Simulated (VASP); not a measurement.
# WSi₂: geometry relaxation (part 1 of 3)

System: WSi₂ (I4/mmm, 3 atoms in the cell).
Method: Kohn-Sham DFT of a periodic cell, PBE, VASP PAW PBE potentials, recommended, no spin polarisation (VASP 6.6.1).

The structure derives from an entry of the Crystallography Open Database.

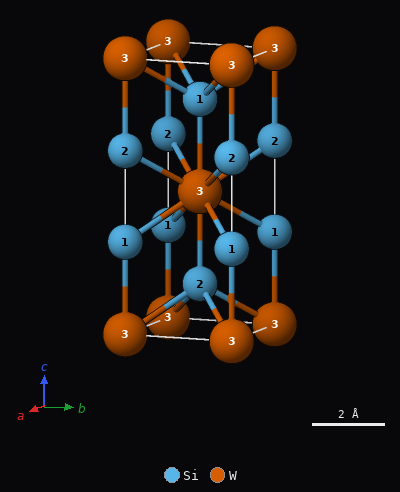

Figure 1. The structure as given in the input (ball-and-stick view of the cell 2 times as large as that of the calculation, set on its symmetry axes, seen slightly off an axis; atoms are numbered from 1 in the order of the input).

INCAR:
```
SYSTEM = Si2W
ALGO     = Fast           ! electronic algorithm
EDIFF    = 1E-7           ! SCF threshold, eV
EDIFFG   = -0.002         ! ionic threshold
ENCUT    = 200            ! plane-wave cutoff, eV
GGA      = PE             ! functional
IBRION   = 2              ! ionic algorithm
ISIF     = 3              ! what is computed and relaxed
ISMEAR   = 0              ! smearing method
LASPH    = .True.         ! aspherical terms in the spheres
LCHARG   = .False.        ! write CHGCAR
LREAL    = .False.        ! projectors in reciprocal space
LWAVE    = .False.        ! write WAVECAR
NELM     = 80             ! most SCF steps
NSW      = 80             ! ionic steps
PREC     = Accurate       ! precision mode
SIGMA    = 0.1            ! smearing width, eV
```

KPOINTS:
```
k-points
0
Gamma
  18 18 18
  0 0 0
```

POSCAR:
```
Si2W
1.0
   -1.6069000000      1.6069000000      3.9149500000
    1.6069000000     -1.6069000000      3.9149500000
    1.6069000000      1.6069000000     -3.9149500000
Si W
2 1
Direct
    0.3347000000      0.3347000000      0.0000000000
    0.6653000000      0.6653000000      0.0000000000
    0.0000000000      0.0000000000      0.0000000000
```

Command:
```bash
cat potpaw_PBE.64/Si/POTCAR potpaw_PBE.64/W_sv/POTCAR > POTCAR
mpirun -np 1 vasp_std > vasp.out
```

OSZICAR:
```
N       E                     dE             d eps       ncg     rms          rms(c)
DAV:   1     0.614549825054E+02    0.61455E+02   -0.64881E+03 15086   0.776E+02
DAV:   2    -0.240033378845E+02   -0.85458E+02   -0.84369E+02 17704   0.225E+02
DAV:   3    -0.255676582816E+02   -0.15643E+01   -0.15448E+01 18362   0.306E+01
DAV:   4    -0.255760650051E+02   -0.84067E-02   -0.84010E-02 17340   0.232E+00
DAV:   5    -0.255761316706E+02   -0.66666E-04   -0.66664E-04 18257   0.194E-01    0.272E+01
RMM:   6    -0.247560314363E+02    0.82010E+00   -0.29387E+00 14794   0.115E+01    0.110E+01
RMM:   7    -0.247149429170E+02    0.41089E-01   -0.53017E-01 16257   0.392E+00    0.343E+00
RMM:   8    -0.246964640421E+02    0.18479E-01   -0.73427E-02 15013   0.163E+00    0.427E-01
RMM:   9    -0.246947633045E+02    0.17007E-02   -0.24176E-02 14845   0.107E+00    0.243E-01
RMM:  10    -0.246944040227E+02    0.35928E-03   -0.28501E-03 15298   0.364E-01    0.144E-01
RMM:  11    -0.246943697122E+02    0.34310E-04   -0.10298E-03 14800   0.205E-01    0.654E-02
RMM:  12    -0.246943520265E+02    0.17686E-04   -0.16472E-04 14973   0.105E-01    0.190E-02
RMM:  13    -0.246943553356E+02   -0.33091E-05   -0.35914E-05 15807   0.399E-02    0.221E-02
RMM:  14    -0.246943555895E+02   -0.25385E-06   -0.31533E-06 15632   0.121E-02    0.268E-02
RMM:  15    -0.246943552641E+02    0.32540E-06   -0.22035E-06 13943   0.973E-03    0.233E-02
RMM:  16    -0.246943563988E+02   -0.11348E-05   -0.19101E-06 13890   0.803E-03    0.420E-02
RMM:  17    -0.246943558742E+02    0.52460E-06   -0.78068E-07 12419   0.588E-03    0.212E-02
RMM:  18    -0.246943559603E+02   -0.86083E-07   -0.83027E-07 12300   0.448E-03
   1 F= -.24694356E+02 E0= -.24693916E+02  d E =-.246944E+02
       N       E                     dE             d eps       ncg     rms          rms(c)
DAV:   1    -0.246968959982E+02   -0.25401E-02   -0.65791E-02 18936   0.307E+00    0.595E-01
RMM:   2    -0.246944812907E+02    0.24147E-02   -0.91002E-03 14683   0.722E-01    0.101E-01
RMM:   3    -0.246943744723E+02    0.10682E-03   -0.13435E-03 16479   0.237E-01    0.634E-02
RMM:   4    -0.246943082852E+02    0.66187E-04   -0.29329E-04 14938   0.117E-01    0.226E-02
RMM:   5    -0.246942943528E+02    0.13932E-04   -0.49952E-05 15006   0.560E-02    0.260E-02
RMM:   6    -0.246942935004E+02    0.85246E-06   -0.13320E-05 15288   0.266E-02    0.983E-03
RMM:   7    -0.246942932047E+02    0.29568E-06   -0.17701E-06 15254   0.964E-03    0.146E-03
RMM:   8    -0.246942933615E+02   -0.15678E-06   -0.27436E-07 10638   0.385E-03    0.102E-03
RMM:   9    -0.246942933943E+02   -0.32839E-07   -0.46221E-08  8951   0.166E-03
   2 F= -.24694293E+02 E0= -.24693828E+02  d E =0.625660E-04
       N       E                     dE             d eps       ncg     rms          rms(c)
DAV:   1    -0.246952769263E+02   -0.98356E-03   -0.19160E-02 18124   0.166E+00    0.323E-01
RMM:   2    -0.246945744028E+02    0.70252E-03   -0.25917E-03 14677   0.388E-01    0.558E-02
RMM:   3    -0.246945458576E+02    0.28545E-04   -0.38646E-04 16436   0.128E-01    0.349E-02
RMM:   4    -0.246945276604E+02    0.18197E-04   -0.82228E-05 14904   0.623E-02    0.119E-02
RMM:   5    -0.246945241030E+02    0.35574E-05   -0.17234E-05 14849   0.329E-02    0.150E-02
RMM:   6    -0.246945250962E+02   -0.99319E-06   -0.33729E-06 15823   0.136E-02    0.398E-03
RMM:   7    -0.246945252723E+02   -0.17614E-06   -0.46799E-07 11485   0.487E-03    0.628E-04
RMM:   8    -0.246945252294E+02    0.42918E-07   -0.67240E-08  9148   0.199E-03
   3 F= -.24694525E+02 E0= -.24694075E+02  d E =-.169269E-03
       N       E                     dE             d eps       ncg     rms          rms(c)
DAV:   1    -0.246948021934E+02   -0.27692E-03   -0.68273E-03 15954   0.932E-01    0.157E-01
RMM:   2    -0.246945866177E+02    0.21558E-03   -0.76058E-04 14705   0.215E-01    0.286E-02
RMM:   3    -0.246945789220E+02    0.76957E-05   -0.11246E-04 16140   0.707E-02    0.240E-02
RMM:   4    -0.246945736887E+02    0.52333E-05   -0.20399E-05 14755   0.330E-02    0.943E-03
RMM:   5    -0.246945735318E+02    0.15684E-06   -0.66894E-06 14703   0.200E-02    0.116E-02
RMM:   6    -0.246945738124E+02   -0.28057E-06   -0.12734E-06 14859   0.867E-03    0.860E-04
RMM:   7    -0.246945737846E+02    0.27832E-07   -0.24810E-07 10276   0.372E-03
   4 F= -.24694574E+02 E0= -.24694114E+02  d E =-.485552E-04
       N       E                     dE             d eps       ncg     rms          rms(c)
DAV:   1    -0.246945920886E+02   -0.18276E-04   -0.37592E-04 19125   0.218E-01    0.373E-02
RMM:   2    -0.246945801074E+02    0.11981E-04   -0.44052E-05 14774   0.508E-02    0.688E-03
RMM:   3    -0.246945794678E+02    0.63960E-06   -0.68539E-06 16323   0.167E-02    0.572E-03
RMM:   4    -0.246945790974E+02    0.37033E-06   -0.13671E-06 13787   0.802E-03    0.206E-03
RMM:   5    -0.246945790040E+02    0.93405E-07   -0.31764E-07 10543   0.436E-03
   5 F= -.24694579E+02 E0= -.24694122E+02  d E =-.537746E-04
       N       E                     dE             d eps       ncg     rms          rms(c)
DAV:   1    -0.246945789686E+02    0.12882E-06   -0.17100E-06 19188   0.150E-02    0.237E-03
RMM:   2    -0.246945789116E+02    0.56999E-07   -0.21510E-07  9694   0.355E-03
   6 F= -.24694579E+02 E0= -.24694122E+02  d E =-.536822E-04
       N       E                     dE             d eps       ncg     rms          rms(c)
DAV:   1    -0.246945924523E+02   -0.13484E-04   -0.46548E-04 16542   0.220E-01    0.316E-02
RMM:   2    -0.246945820618E+02    0.10390E-04   -0.21400E-05 14429   0.397E-02    0.914E-03
RMM:   3    -0.246945798342E+02    0.22277E-05   -0.59680E-06 14725   0.181E-02    0.439E-03
RMM:   4    -0.246945796208E+02    0.21331E-06   -0.10909E-06 14724   0.723E-03    0.236E-03
RMM:   5    -0.246945795442E+02    0.76672E-07   -0.12912E-07  9567   0.273E-03
   7 F= -.24694580E+02 E0= -.24694122E+02  d E =-.632554E-06
       N       E                     dE             d eps       ncg     rms          rms(c)
DAV:   1    -0.246945829984E+02   -0.33776E-05   -0.10319E-04 17354   0.103E-01    0.151E-02
RMM:   2    -0.246945808373E+02    0.21611E-05   -0.47682E-06 14443   0.186E-02    0.434E-03
RMM:   3    -0.246945804023E+02    0.43500E-06   -0.13261E-06 14723   0.841E-03    0.196E-03
RMM:   4    -0.246945803921E+02    0.10216E-07   -0.23633E-07  9832   0.337E-03
   8 F= -.24694580E+02 E0= -.24694123E+02  d E =-.148049E-05
```

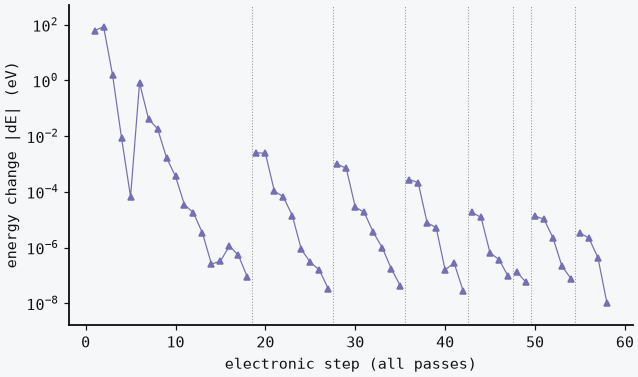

Figure 2. Convergence of the self-consistent field: energy change |dE| against the electronic step. Each stretch between dotted lines is the SCF of one geometry step of a relaxation. The 8 ionic steps take 2 to 18 electronic steps each. The density is held fixed in the first few steps, and dE rises again when its update begins.

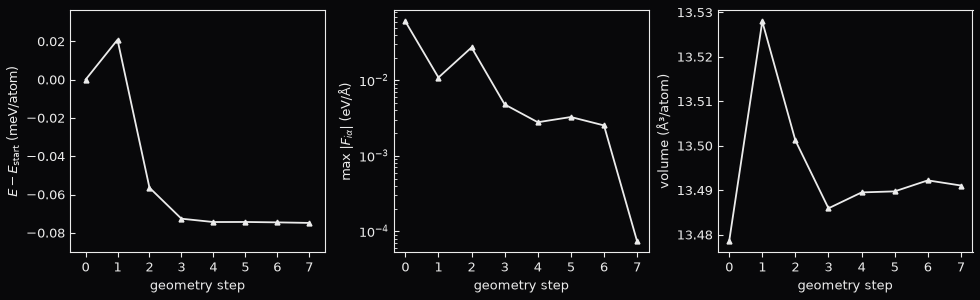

Figure 3. Progress of the relaxation, step by step (steps are counted from 0). Over 7 geometry steps the energy falls by 0.1 meV per atom. The largest force component goes from 0.06 to under 0.0001 eV/Å. No atom moves by more than 0.005 Å relative to the cell. 

Parts of OUTCAR:
```
SYSTEM = Si2W
   EDIFF = 1E-7
   EDIFFG = -0.002
   ENCUT = 200
   GGA = PE
   IBRION = 2
   ISIF = 3
   ISMEAR = 0
   LASPH = .True.
   LREAL = .False.
   NELM = 80
   NSW = 80
   PREC = Accurate

 ion  position               nearest neighbor table
   1  0.335  0.335  0.000-   2 2.59   3 2.62   3 2.62   3 2.62   3 2.62   3 2.62   2 2.63   2 2.63
                             2 2.63   2 2.63
   2  0.665  0.665  0.000-   1 2.59   3 2.62   3 2.62   3 2.62   3 2.62   3 2.62   1 2.63   1 2.63
                             1 2.63   1 2.63
   3  0.000  0.000  0.000-   2 2.62   2 2.62   2 2.62   1 2.62   2 2.62   1 2.62   1 2.62   1 2.62
                             1 2.62   2 2.62

  LATTYP: Found a body centered tetragonal cell.
 ALAT       =     3.2138000000
 C/A-ratio  =     2.4363370465

  Lattice vectors:

 A1 = (  -1.6069000000,   1.6069000000,   3.9149500000)
 A2 = (   1.6069000000,  -1.6069000000,   3.9149500000)
 A3 = (   1.6069000000,   1.6069000000,  -3.9149500000)

Analysis of symmetry for initial positions (statically):
=====================================================================
 Subroutine PRICEL returns:
 Original cell was already a primitive cell.

 Routine SETGRP: Setting up the symmetry group for a
 body centered tetragonal supercell.

 Subroutine GETGRP returns: Found 16 space group operations
 (whereof 16 operations were pure point group operations)
 out of a pool of 16 trial point group operations.

The static configuration has the point symmetry D_4h.

Analysis of symmetry for dynamics (positions and initial velocities):
=====================================================================
 Subroutine PRICEL returns:
 Original cell was already a primitive cell.

 Routine SETGRP: Setting up the symmetry group for a
 body centered tetragonal supercell.

 Subroutine GETGRP returns: Found 16 space group operations
 (whereof 16 operations were pure point group operations)
 out of a pool of 16 trial point group operations.

The dynamic configuration has the point symmetry D_4h.

 Subroutine INISYM returns: Found 16 space group operations
 (whereof 16 operations are pure point group operations),
 and found     1 'primitive' translations

----------------------------------------------------------------------------------------

                                     Primitive cell

  volume of cell :      40.4356

  direct lattice vectors                    reciprocal lattice vectors
    -1.606900000  1.606900000  3.914950000     0.000000000  0.311158131  0.127715552
     1.606900000 -1.606900000  3.914950000     0.311158131  0.000000000  0.127715552
     1.606900000  1.606900000 -3.914950000     0.311158131  0.311158131  0.000000000

  length of vectors
     4.526708376  4.526708376  4.526708376     0.336348992  0.336348992  0.440044048

  position of ions in fractional coordinates (direct lattice)
     0.334700000  0.334700000  0.000000000
     0.665300000  0.665300000  0.000000000
     0.000000000  0.000000000  0.000000000

  ion indices of the primitive-cell ions
   primitive index   ion index
                 1           1
                 2           2
                 3           3

----------------------------------------------------------------------------------------

 KPOINTS: k-points

Automatic generation of k-mesh.
 Grid dimensions read from file:
 generate k-points for:   18   18   18

 Generating k-lattice:

  Cartesian coordinates                     Fractional coordinates (reciprocal lattice)
     0.000000000  0.017286563  0.007095308     0.055555556  0.000000000  0.000000000
     0.017286563  0.000000000  0.007095308     0.000000000  0.055555556  0.000000000
     0.017286563  0.017286563  0.000000000     0.000000000  0.000000000  0.055555556

  Length of vectors
     0.018686055  0.018686055  0.024446892

  Shift w.r.t. Gamma in fractional coordinates (k-lattice)
     0.000000000  0.000000000  0.000000000

 Subroutine IBZKPT returns following result:
 ===========================================

 Found    480 irreducible k-points:

 Following reciprocal coordinates:
            Coordinates               Weight
  0.000000  0.000000  0.000000      1.000000
  0.055556 -0.000000  0.000000      8.000000
  0.111111 -0.000000  0.000000      8.000000
  0.166667  0.000000  0.000000      8.000000
  0.222222  0.000000 -0.000000      8.000000
  0.277778  0.000000  0.000000      8.000000
  0.333333  0.000000  0.000000      8.000000
  0.388889  0.000000 -0.000000      8.000000
  0.444444  0.000000 -0.000000      8.000000
  0.500000  0.000000 -0.000000      4.000000
  0.055556  0.055556  0.000000      8.000000
  0.111111  0.055556  0.000000     16.000000
  0.166667  0.055556  0.000000     16.000000
  0.222222  0.055556 -0.000000     16.000000
  0.277778  0.055556 -0.000000     16.000000
  0.333333  0.055556 -0.000000     16.000000
  0.388889  0.055556  0.000000     16.000000
  0.444444  0.055556 -0.000000     16.000000
  0.500000  0.055556 -0.000000     16.000000
 -0.444444  0.055556  0.000000     16.000000
 -0.388889  0.055556  0.000000     16.000000
 -0.333333  0.055556  0.000000     16.000000
 -0.277778  0.055556  0.000000     16.000000
 -0.222222  0.055556  0.000000     16.000000
 [... further k-points ...]
```

The PBE cell relaxation behind this (3 atoms in its input) needed 3.9 min on one MPI rank of Intel Xeon Platinum 8488C (Sapphire Rapids). The host was shared with other jobs, which can slow a run.
